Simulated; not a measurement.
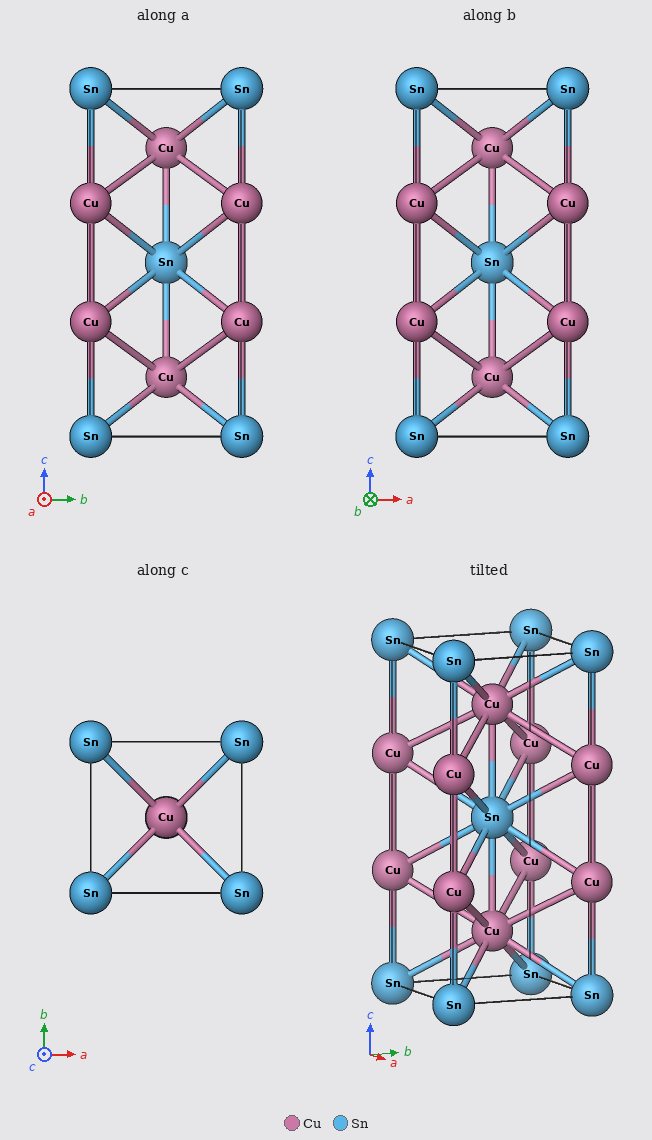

A ball-and-stick rendering, viewed along the a axis, along the b axis, along the c axis and slightly off an axis. Lines trace the edges of the conventional unit cell.

Lattice parameters: a = 3.478 Å, b = 3.478 Å, c = 8.007 Å, α = 90.00°, β = 90.00°, γ = 90.00°. Put a along x and b in the xy plane.

> Write down what is shown as a POSCAR file, with free fractional coordinates to two decimals.

```
Cu Sn
1.0
     3.478    0.000    0.000
     0.000    3.478    0.000
     0.000    0.000    8.007
Cu Sn
4 2
Direct
  0.50 0.50 0.83
  0.00 0.00 0.67
  0.00 0.00 0.33
  0.50 0.50 0.17
  0.00 0.00 0.00
  0.50 0.50 0.50
```

The cell started as a structure type filled with these elements by a generator (whether the compound takes this form wasn't checked). Earlier steps of the study, as a rule a relaxation of our own, may have changed the cell and positions, so they can lie some per cent off the listed ones. It was set up as input for a calculation with the program.

The PBE single point behind this (6 atoms in its input) was stopped at its time limit after 2 min of wall time on one thread of Arm Neoverse N1, with a peak memory of 1.1 GiB. The host was shared with other jobs. The program was a development build.
